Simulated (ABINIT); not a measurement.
Positron calculation of BePd (part 1 of 2)

BePd (Pm-3m, 2 atoms in the cell), computed with Kohn-Sham DFT of a periodic cell, PBEsol, JTH PAW PBE v2.0, no spin polarisation (ABINIT 10.8.3).

The structure derives from an entry of the Crystallography Open Database.

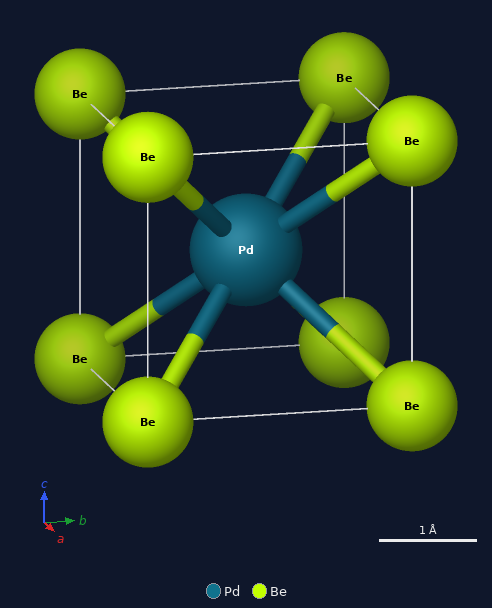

**Figure 1.** The structure (ball-and-stick view of the cell of the calculation, seen slightly off an axis). An atom can appear more than once, as a periodic image.

Input file:
```
# Datasets
ndtset 2

# Pseudopotentials
pp_dirpath "./"
pseudos "Pd.GGA_PBE-JTH.xml, Be.GGA_PBE-JTH.xml"

# Structure
acell 2.813 2.813 2.813 Angstrom
rprim
     1.0000000000     0.0000000000     0.0000000000
     0.0000000000     1.0000000000     0.0000000000
     0.0000000000     0.0000000000     1.0000000000
ntypat 2
znucl 46 4
natom 2
typat 1 2
xred
            1/2            1/2            1/2
            0.0            0.0            0.0

# Plane-wave basis
ecut 435.382180 eV
pawecutdg 32.0

# Exchange and correlation
ixc -116133

# SCF cycle
nstep 80

# Output
iomode 3
prteig 0
prtebands 0
prtwf 0

# Dataset 1: electrons
kptopt1 1
ngkpt1 6 6 6
nshiftk1 1
shiftk1 0.0 0.0 0.0
nband1 15
occopt1 3
tsmear1 0.1 eV
tolvrs1 1.0e-10
prtden1 1

# Dataset 2: positron in the electrons' density
positron2 1
ixcpositron2 31
getden2 1
kptopt2 0
nkpt2 1
kpt2 0.0 0.0 0.0
nband2 1
occopt2 2
occ2 1.0
posocc2 1.0
toldfe2 1.0e-7
nline2 10
nnsclo2 2
optforces2 0
optstress2 0
prtden2 0
```

Machine: 1 thread of Intel Xeon @ 2.50GHz (Skylake/Cascade Lake), 32 GiB of memory available, shared host.

Run as:
```bash
abinit run.abi > log 2>&1
```

Log:
```
.Version 10.8.3 of ABINIT
 DATASET    1 : space group Pm -3 m (#221); Bravais cP (primitive cubic)
================================================================================
 Values of the parameters that define the memory need for DATASET  1.
     intxc =       0    ionmov =       0      iscf =      17    lmnmax =      18
     lnmax =       6     mgfft =      20  mpssoang =       3    mqgrid =    3001
     natom =       2  nloc_mem =       2    nspden =       1   nspinor =       1
    nsppol =       1      nsym =      48    n1xccc =       1    ntypat =       2
    occopt =       3   xclevel =       2
       mpw =         467          nfft =        8000          nkpt =          20
 PAW method is used; the additional fine FFT grid is defined by:
   mgfftf=        30    nfftf =     27000
================================================================================
================================================================================

 DATASET    2 : space group Pm -3 m (#221); Bravais cP (primitive cubic)
================================================================================
 Values of the parameters that define the memory need for DATASET  2.
     intxc =       0    ionmov =       0      iscf =      17    lmnmax =      18
     lnmax =       6     mgfft =      20  mpssoang =       3    mqgrid =    3001
     natom =       2  nloc_mem =       2    nspden =       1   nspinor =       1
    nsppol =       1      nsym =      48    n1xccc =       1    ntypat =       2
    occopt =       2   xclevel =       2
       mpw =         231          nfft =        8000          nkpt =           1
 PAW method is used; the additional fine FFT grid is defined by:
   mgfftf=        30    nfftf =     27000
================================================================================
================================================================================

--------------------------------------------------------------------------------
------------- Echo of variables that govern the present computation ------------
--------------------------------------------------------------------------------
 -outvars: echo values of preprocessed input variables --------
            acell      5.3157995922E+00  5.3157995922E+00  5.3157995922E+00 Bohr
              amu      1.06420000E+02  9.01218200E+00
             ecut      1.60000000E+01 Hartree
           getden1          0
           getden2          1
              ixc     -116133
      ixcpositron1          1
      ixcpositron2         31
           jdtset        1    2
           kptopt1          1
           kptopt2          0
         kptrlatt        6    0    0      0    6    0      0    0    6
          kptrlen1     3.18947976E+01
          kptrlen2     3.00000000E+01
            natom           2
            nband1         15
            nband2          1
           ndtset           2
            ngfft          20      20      20
          ngfftdg          30      30      30
             nkpt1         20
             nkpt2          1
            nline1          4
            nline2         10
           nnsclo1          0
           nnsclo2          2
            nstep          80
             nsym          48
           ntypat           2
           occopt1          3
           occopt2          2
        optforces1          2
        optforces2          0
        optstress1          1
        optstress2          0
        pawecutdg      3.20000000E+01 Hartree
         positron1          0
         positron2          1
           prtden1          1
           prtden2          0
        prtebands           0
           prteig           0
            prtwf           0
           shiftk1     0.00000000E+00  0.00000000E+00  0.00000000E+00
           shiftk2     5.00000000E-01  5.00000000E-01  5.00000000E-01
          spgroup         221
           toldfe1     0.00000000E+00 Hartree
           toldfe2     1.00000000E-07 Hartree
           tolvrs1     1.00000000E-10
           tolvrs2     0.00000000E+00
           tsmear1     3.67493222E-03 Hartree
           tsmear2     1.00000000E-02 Hartree
            typat      1  2
           useylm           1
           xangst      1.4065000000E+00  1.4065000000E+00  1.4065000000E+00
                       0.0000000000E+00  0.0000000000E+00  0.0000000000E+00
            xcart      2.6578997961E+00  2.6578997961E+00  2.6578997961E+00
                       0.0000000000E+00  0.0000000000E+00  0.0000000000E+00
             xred      5.0000000000E-01  5.0000000000E-01  5.0000000000E-01
                       0.0000000000E+00  0.0000000000E+00  0.0000000000E+00
            znucl       46.00000    4.00000

================================================================================

 chkinp: Checking input parameters for consistency, jdtset=   1.

 chkinp: Checking input parameters for consistency, jdtset=   2.

================================================================================
== DATASET  1 ==================================================================

--- !DatasetInfo
iteration_state: {dtset: 1, }
dimensions: {natom: 2, nkpt: 20, mband: 15, nsppol: 1, nspinor: 1, nspden: 1, mpw: 467, }
cutoff_energies: {ecut:  16.0, pawecutdg:  32.0, }
electrons: {nelect:   2.20000000E+01, charge:   0.00000000E+00, occopt:   3.00000000E+00, tsmear:   3.67493222E-03, }
meta: {optdriver: 0, ionmov: 0, optcell: 0, iscf: 17, paral_kgb: 0, }
...

 Real(R)+Recip(G) space primitive vectors, cartesian coordinates (Bohr,Bohr^-1):
 R(1)=  5.3157996  0.0000000  0.0000000  G(1)=  0.1881185  0.0000000  0.0000000
 R(2)=  0.0000000  5.3157996  0.0000000  G(2)=  0.0000000  0.1881185  0.0000000
 R(3)=  0.0000000  0.0000000  5.3157996  G(3)=  0.0000000  0.0000000  0.1881185
 Unit cell volume ucvol=  1.5021240E+02 bohr^3
 Angles (23,13,12)=  9.00000000E+01  9.00000000E+01  9.00000000E+01 degrees

 Coarse grid specifications (used for wave-functions):

 getcut: wavevector=  0.0000  0.0000  0.0000  ngfft=  20  20  20
         ecut(hartree)=     16.000   => boxcut(ratio)=   2.08947

 Fine grid specifications (used for densities):

 getcut: wavevector=  0.0000  0.0000  0.0000  ngfft=  30  30  30
         ecut(hartree)=     32.000   => boxcut(ratio)=   2.21622

 getcut : COMMENT -
  Note that boxcut > 2.2 ; recall that boxcut=Gcut(box)/Gcut(sphere) = 2
  is sufficient for exact treatment of convolution.
  Such a large boxcut is a waste : you could raise ecut
  e.g. ecut=   39.292989 Hartrees makes boxcut=2

--- Pseudopotential description ------------------------------------------------
- pspini: atom type   1  psp file is ./Pd.GGA_PBE-JTH.xml
 Pseudopotential format is: paw10
 basis_size (lnmax)=  6 (lmn_size= 18), orbitals=   0   0   1   1   2   2
 Spheres core radius: rc_sph= 2.51164926
 Shapefunction is SIN type: shapef(r)=[sin(pi*r/rshp)/(pi*r/rshp)]**2
 Radius for shape functions =  2.51164926
 Compensation charge density is not taken into account in XC energy/potential

- pspini: atom type   2  psp file is ./Be.GGA_PBE-JTH.xml
 Pseudopotential format is: paw10
 basis_size (lnmax)=  4 (lmn_size=  8), orbitals=   0   0   1   1
 Spheres core radius: rc_sph= 1.60727588
 Shapefunction is SIN type: shapef(r)=[sin(pi*r/rshp)/(pi*r/rshp)]**2
 Radius for shape functions =  1.40108027
 Compensation charge density is not taken into account in XC energy/potential

   1.08998975E+03                                ecore*ucvol(ha*bohr**3)
--------------------------------------------------------------------------------

================================================================================

--- !BeginCycle
iteration_state: {dtset: 1, }
solver: {iscf: 17, nstep: 80, nline: 4, wfoptalg: 10, }
tolerances: {tolvrs: 1.00E-10, }
...

     iter   Etot(hartree)      deltaE(h)  residm     nres2
 ETOT  1  -138.82575379517    -1.388E+02 6.123E+01 8.891E+01
 ETOT  2  -144.17518979501    -5.349E+00 7.571E-02 1.036E+02
 ETOT  3  -143.56494532193     6.102E-01 2.319E-01 2.029E+01
 ETOT  4  -143.50687465221     5.807E-02 3.634E-02 4.949E-01
 ETOT  5  -143.52273905996    -1.586E-02 1.853E-01 9.492E-01
 ETOT  6  -143.53393910010    -1.120E-02 1.704E-02 3.305E+00
 ETOT  7  -143.52827335740     5.666E-03 8.492E-04 2.708E+00
 ETOT  8  -143.52113976030     7.134E-03 5.313E-04 1.909E+00
 ETOT  9  -143.51953792059     1.602E-03 1.351E-04 1.208E+00
 ETOT 10  -143.51868219798     8.557E-04 1.268E-04 7.136E-01
 ETOT 11  -143.51771302423     9.692E-04 4.082E-04 7.716E-02
 ETOT 12  -143.51777401883    -6.099E-05 8.891E-05 3.952E-04
 ETOT 13  -143.51778928095    -1.526E-05 9.180E-05 2.825E-04
 ETOT 14  -143.51778941936    -1.384E-07 1.451E-06 9.730E-05
 ETOT 15  -143.51778934780     7.156E-08 4.111E-07 3.476E-05
 ETOT 16  -143.51778937901    -3.121E-08 1.228E-07 2.898E-05
 ETOT 17  -143.51778934158     3.743E-08 5.188E-08 3.157E-06
 ETOT 18  -143.51778934397    -2.386E-09 3.860E-08 1.204E-06
 ETOT 19  -143.51778934401    -4.417E-11 4.422E-09 3.836E-07
 ETOT 20  -143.51778934274     1.270E-09 3.849E-09 8.793E-08
 ETOT 21  -143.51778934228     4.604E-10 1.585E-09 1.101E-08
 ETOT 22  -143.51778934240    -1.151E-10 7.144E-10 1.210E-08
 ETOT 23  -143.51778934238     2.129E-11 5.167E-10 1.473E-09
 ETOT 24  -143.51778934239    -7.901E-12 5.802E-11 2.781E-10
 ETOT 25  -143.51778934239    -5.400E-13 1.095E-11 3.634E-10
 ETOT 26  -143.51778934239    -3.126E-13 7.333E-12 2.283E-10
 ETOT 27  -143.51778934239     2.842E-14 1.645E-12 6.030E-11

 At SCF step   27       nres2   =  6.03E-11 < tolvrs=  1.00E-10 =>converged.

 Cartesian components of stress tensor (hartree/bohr^3)
  sigma(1 1)=  2.11145829E-04  sigma(3 2)=  0.00000000E+00
  sigma(2 2)=  2.11145829E-04  sigma(3 1)=  0.00000000E+00
  sigma(3 3)=  2.11145829E-04  sigma(2 1)=  0.00000000E+00

--- !ResultsGS
iteration_state: {dtset: 1, }
comment   : Summary of ground state results
lattice_vectors:
- [  5.3157996,   0.0000000,   0.0000000, ]
- [  0.0000000,   5.3157996,   0.0000000, ]
- [  0.0000000,   0.0000000,   5.3157996, ]
lattice_lengths: [   5.31580,    5.31580,    5.31580, ]
lattice_angles: [ 90.000,  90.000,  90.000, ] # degrees, (23, 13, 12)
lattice_volume:   1.5021240E+02
convergence: {deltae:  2.842E-14, res2:  6.030E-11, residm:  1.645E-12, diffor: null, }
etotal    :  -1.43517789E+02
entropy   :   0.00000000E+00
fermie    :   4.06062123E-01
cartesian_stress_tensor: # hartree/bohr^3
- [  2.11145829E-04,   0.00000000E+00,   0.00000000E+00, ]
- [  0.00000000E+00,   2.11145829E-04,   0.00000000E+00, ]
- [  0.00000000E+00,   0.00000000E+00,   2.11145829E-04, ]
pressure_GPa:  -6.2121E+00
xred      :
- [  5.0000E-01,   5.0000E-01,   5.0000E-01, Pd]
- [  0.0000E+00,   0.0000E+00,   0.0000E+00, Be]
cartesian_forces: # hartree/bohr
- [ -0.00000000E+00,  -0.00000000E+00,  -0.00000000E+00, ]
- [ -0.00000000E+00,  -0.00000000E+00,  -0.00000000E+00, ]
force_length_stats: {min:   0.00000000E+00, max:   0.00000000E+00, mean:   0.00000000E+00, }
...

 Integrated electronic density in atomic spheres:
 ------------------------------------------------
 Atom  Sphere_radius  Integrated_density
    1        2.51165         17.07634178
    2        1.60728          2.52868286
```

Timing: the ABINIT run behind this (2 atoms in its input) took 13 s (wall time) on one thread of Intel Xeon Platinum 8259CL (Skylake/Cascade Lake). The machine was shared with other jobs.
